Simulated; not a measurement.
# Infrared spectrum of LiH from first principles

LiH in the cubic space group Fm3̄m, with a = 4.005 Å. The modes were computed with r²SCAN by linear response (a plane-wave cutoff of 500 eV and 10 × 10 × 10 k-points), at the computed lattice constants. Each line is drawn with a width of 6 cm⁻¹, chosen for the plot; the lines are those of transverse modes, and the longitudinal ones of polar modes lie higher.

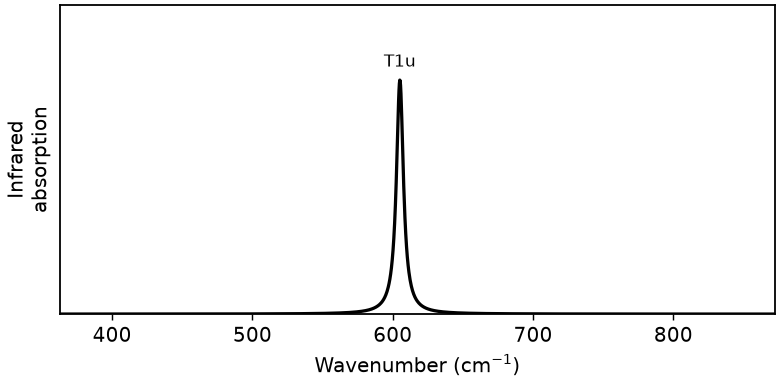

With two atoms in the primitive cell there are 3 optical modes. The two transverse ones lie at 605.1 cm⁻¹; the longitudinal one is lifted by its electric field. The vibrations raise the dielectric constant from 3.89 (electrons alone) to 13.42. By the Lyddane–Sachs–Teller relation the longitudinal partner of the single infrared mode then lies at 1124 cm⁻¹.

The run (DFPT phonons, r2SCAN, LiH, 2 atoms, k-mesh 10×10×10, cutoff 500 eV) took 27 s on 4 threads of Arm Neoverse N1, shared host.
